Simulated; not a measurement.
**AlBClFH₅NSi: inputs that go wrong**

Aim: try 3 inputs for AlBClFH₅NSi as typed, read how each ends, and find what has to change.

Computed with an electronic-structure code, Gaussian basis. Level: the settings change from run to run.

## Step 1: The relaxed structure

An earlier PBE0-D4 in a triple-zeta def2 set relaxation fixed the geometry.

SMILES `B[NH][AlH][SiH](F)Cl`, 11 atoms, charge 0, spin multiplicity 1.

Atoms are counted from 1 here; the program's logs count them from 0.

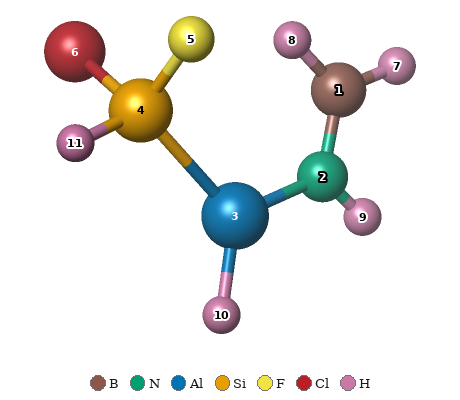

The geometry (boron brown, nitrogen teal, aluminium blue, silicon amber, fluorine yellow, chlorine red, hydrogen pink); atoms are numbered from 1 in the order of the file.

Coordinates:

| atom | x (Å) | y (Å) | z (Å) |
| --- | --- | --- | --- |
| B1 | 0.0348 | -0.6721 | -1.8441 |
| N2 | 0.1449 | -1.5145 | -0.7251 |
| Al3 | 0.1756 | -0.8922 | 0.9622 |
| Si4 | -0.0073 | 1.5457 | 1.2690 |
| F5 | 1.0155 | 2.3620 | 0.3472 |
| Cl6 | -1.9209 | 2.1018 | 0.7396 |
| H7 | 0.0024 | -1.1205 | -2.9553 |
| H8 | -0.0265 | 0.5140 | -1.6624 |
| H9 | 0.1914 | -2.5072 | -0.9129 |
| H10 | 0.2650 | -1.9341 | 2.1531 |
| H11 | 0.1905 | 2.0603 | 2.6493 |

## Step 2: Input 1

Input file in.yaml:

```yaml
crystal:
  periodic: [false, false, false]
  atoms:
    - {symbol: B, position_ang: [0.034793, -0.672149, -1.844111]}
    - {symbol: N, position_ang: [0.144915, -1.514526, -0.725127]}
    - {symbol: Al, position_ang: [0.175567, -0.892247, 0.962177]}
    - {symbol: Si, position_ang: [-0.007321, 1.545671, 1.268981]}
    - {symbol: F, position_ang: [1.015519, 2.362006, 0.347172]}
    - {symbol: Cl, position_ang: [-1.920853, 2.101788, 0.739637]}
    - {symbol: H, position_ang: [0.002383, -1.120462, -2.955276]}
    - {symbol: H, position_ang: [-0.026525, 0.513958, -1.662435]}
    - {symbol: H, position_ang: [0.191370, -2.507241, -0.912946]}
    - {symbol: H, position_ang: [0.264961, -1.934052, 2.153103]}
    - {symbol: H, position_ang: [0.190492, 2.060256, 2.649324]}
basis:
  gaussian: {orbitals: "6-31G*"}
magnetization: {spin_polarized: true, initial_magnetization: 0}
hamiltonian: {xc: {name: HF}}
correlation: {method: mp2, frozen_orbitals: {B: 9}}
```

Started as:

```console
> dft run in.yaml --threads 4 --pin off --events-out ev --progress --plain --max-ram 10444MiB
```

Output:

```text
Functional definition: HF
  name "HF"
  cite "Fock, Z. Phys. 61, 126 (1930) doi:10.1007/BF01340294"
  parent pbe
  exchange = exact_x
  correlation = 0
Error: "frozen_orbitals" has no count for N
```

Run time: 0.05 s. Hardware: 4 threads of Arm Neoverse V1, shared host.

**Diagnosis.** The program refused the input. Frozen orbitals are typed for one element alone, and the program wants a count for each. To mend it, leave frozen_orbitals out, or give every element a count that its core really has.

## Step 3: Input 2

Input file in.yaml:

```yaml
crystal:
  periodic: [false, false, false]
  atoms:
    - {symbol: B, position_ang: [0.034793, -0.672149, -1.844111]}
    - {symbol: N, position_ang: [0.144915, -1.514526, -0.725127]}
    - {symbol: Al, position_ang: [0.175567, -0.892247, 0.962177]}
    - {symbol: Si, position_ang: [-0.007321, 1.545671, 1.268981]}
    - {symbol: F, position_ang: [1.015519, 2.362006, 0.347172]}
    - {symbol: Cl, position_ang: [-1.920853, 2.101788, 0.739637]}
    - {symbol: H, position_ang: [0.002383, -1.120462, -2.955276]}
    - {symbol: H, position_ang: [-0.026525, 0.513958, -1.662435]}
    - {symbol: H, position_ang: [0.191370, -2.507241, -0.912946]}
    - {symbol: H, position_ang: [0.264961, -1.934052, 2.153103]}
    - {symbol: H, position_ang: [0.190492, 2.060256, 2.649324]}
basis:
  gaussian: {orbitals: "6-31++G**", fitting: {mean_field: cc-pVTZ-jkfit}, nuclear_model: gaussian}
total_charge: -1
magnetization: {spin_polarized: true, initial_magnetization: 1}
hamiltonian: {xc: {name: M06-2X}}
```

Launched as before.

Output:

```text
Error: YAML parse error: error: line 19 column 19: hamiltonian.xc: no functional is named "M06-2X"; the names, which are not case-sensitive, are SVWN5, SPW92, PBE, PBE0, PBEsol, revPBE, revPBE0, RPBE, rPW86-PBE, HSE06, wPBEh, LC-wPBE, HISS, HF, BLYP, B3LYP, B3LYP5, BHLYP, CAM-B3LYP, r2SCAN, r2SCANh, r2SCAN0, r2SCAN50, B97, wB97, wB97X, wB97X-V, B97M-V, wB97M-V, B2PLYP, B2GP-PLYP, PBE0-DH, PBE-QIDH
  --> <input>:19:19
   |
17 | total_charge: -1
18 | magnetization: {spin_polarized: true, initial_magnetization: 1}
19 | hamiltonian: {xc: {name: M06-2X}}
   |                   ^ hamiltonian.xc: no functional is named "M06-2X"; the names, which are not case-sensitive, are SVWN5, SPW92, PBE, PBE0, PBEsol, revPBE, revPBE0, RPBE, rPW86-PBE, HSE06, wPBEh, LC-wPBE, HISS, HF, BLYP, B3LYP, B3LYP5, BHLYP, CAM-B3LYP, r2SCAN, r2SCANh, r2SCAN0, r2SCAN50, B97, wB97, wB97X, wB97X-V, B97M-V, wB97M-V, B2PLYP, B2GP-PLYP, PBE0-DH, PBE-QIDH
```

Run time: 0.05 s. Hardware: 4 threads of Arm Neoverse V1, shared host.

**Diagnosis.** Refused before any calculation. The method's name isn't one that the program takes here. It also asks for charge -1 and multiplicity 2, another species or state than the molecule above. Cure: name a functional that the program knows, and set charge and spin to those of the species named.

## Step 4: Input 3

Input file in.yaml:

```yaml
crystal:
  periodic: [false, false, false]
  atoms:
    - {symbol: B, position_ang: [0.076546, -1.478728, -4.057044]}
    - {symbol: N, position_ang: [0.318814, -3.331957, -1.595278]}
    - {symbol: Al, position_ang: [0.386247, -1.962943, 2.116788]}
    - {symbol: Si, position_ang: [-0.016106, 3.400476, 2.791758]}
    - {symbol: F, position_ang: [2.234141, 5.196413, 0.763778]}
    - {symbol: Cl, position_ang: [-4.225877, 4.623933, 1.627202]}
    - {symbol: H, position_ang: [0.005242, -2.465016, -6.501607]}
    - {symbol: H, position_ang: [-0.058354, 1.130708, -3.657357]}
    - {symbol: H, position_ang: [0.421014, -5.515931, -2.008481]}
    - {symbol: H, position_ang: [0.582914, -4.254915, 4.736827]}
    - {symbol: H, position_ang: [0.419082, 4.532562, 5.828513]}
basis:
  gaussian: {orbitals: "6-31++G**", final_grid: {core_spheres: 20, valence_spheres: 16, degree: 47}}
hamiltonian: {xc: {name: PBE}}
scf: {lower_state_search: off}
output: {forces: true}
```

Launched as before.

Output:

```text
Functional definition: PBE
  name "PBE"
  cite "Perdew, Burke & Ernzerhof, Phys. Rev. Lett. 77, 3865 (1996) doi:10.1103/PhysRevLett.77.3865"
  parent pbe
  parameter kappa = 0.804
  parameter beta = 0.06672455060314922
  exchange = pbe_x(kappa = kappa, mu = beta*pi^2/3)
  correlation = pbe_c(beta = beta)
these checks for a lower state are left out or cut short: stability, starts, cluster_reference, orbital_swaps, neighbouring_geometries, increment
1537 factors; their error is unknown
mean field evaluation 1: about -31846.4588 eV, gradient 1.3e2 eV
mean field evaluation 2: about -31048.6082 eV, gradient 2.3e2 eV
mean field evaluation 4: about -31693.7318 eV, gradient 1.7e2 eV
mean field evaluation 8: about -31906.3922 eV, gradient 8.1e0 eV
mean field evaluation 16: about -31908.6106 eV, gradient 1.1e1 eV
mean field -31909.16363041 eV, -1172.6401346096 hartree, gradient 2.5e-6 eV, S^2 0.000000; 0 other end points of the search recorded, 0 dependent functions left out
the calculation of the forces begins
reference -31909.16377579 eV, -1172.6401399524 hartree; 35, 35 occupied and 121, 121 virtual orbitals, 1537 factors
Total energy: -31909.16377579 eV, -1172.6401399524 hartree
Atom 0 at     0.076546    -1.478728    -4.057044 Å, force    -0.067220     0.124862    -0.356523 eV/Å
Atom 1 at     0.318814    -3.331957    -1.595278 Å, force     0.147804    -1.603463    -0.826365 eV/Å
Atom 2 at     0.386247    -1.962943     2.116788 Å, force    -0.008914    -0.576838     0.173171 eV/Å
Atom 3 at    -0.016106     3.400476     2.791758 Å, force     0.439276     1.134542     0.404999 eV/Å
Atom 4 at     2.234141     5.196413     0.763778 Å, force    -0.647700    -0.580542     0.620784 eV/Å
Atom 5 at    -4.225877     4.623933     1.627202 Å, force     0.370848    -0.143264     0.118473 eV/Å
Atom 6 at     0.005242    -2.465016    -6.501607 Å, force     0.043442     0.493478     1.260765 eV/Å
Atom 7 at    -0.058354     1.130708    -3.657357 Å, force     0.077088    -1.328439    -0.154156 eV/Å
Atom 8 at     0.421014    -5.515931    -2.008481 Å, force    -0.168617     2.453112     0.376570 eV/Å
Atom 9 at     0.582914    -4.254915     4.736827 Å, force    -0.025783     0.434329    -0.492185 eV/Å
Atom 10 at     0.419082     4.532562     5.828513 Å, force    -0.160223    -0.407778    -1.125533 eV/Å
Dipole moment:     0.480826    -2.679508     0.355359 e Å
Checks for a lower state left out: stability, starts, cluster_reference, orbital_swaps, neighbouring_geometries, increment
```

It took 3.7 s on 4 threads of Arm Neoverse V1, shared host.

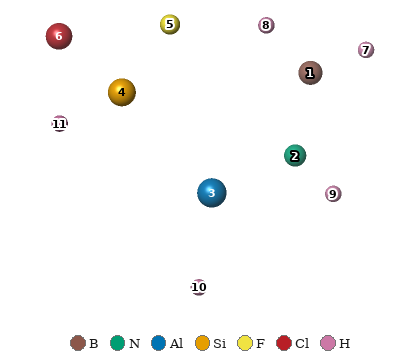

The geometry of this input.

What is wrong: It ended without an error, which proves nothing about the input. The geometry is stretched to more than twice its size. The shortest distance is 2.23 Å (N2–H9), against 1.01 Å in the relaxed molecule. Its energy is no property of the relaxed molecule. To mend it, use the relaxed coordinates.

## Step 5: How the tries ended

```csv
input,level,ended,cause,time
1,MP2/6-31G*,refused,"frozen orbitals are typed for one element alone, and the program wants a count for each",0.05 s
2,M06-2X/6-31++G**,refused,the method's name isn't one that the program takes here,0.05 s
3,PBE/6-31++G**,converged,the geometry is stretched to more than twice its size,3.7 s
```

2 refused, 1 converged. A refusal costs next to no computing time. The dangerous case is the input that converges on a wrong geometry, charge, spin, basis or grid: often only a look at the input shows it.
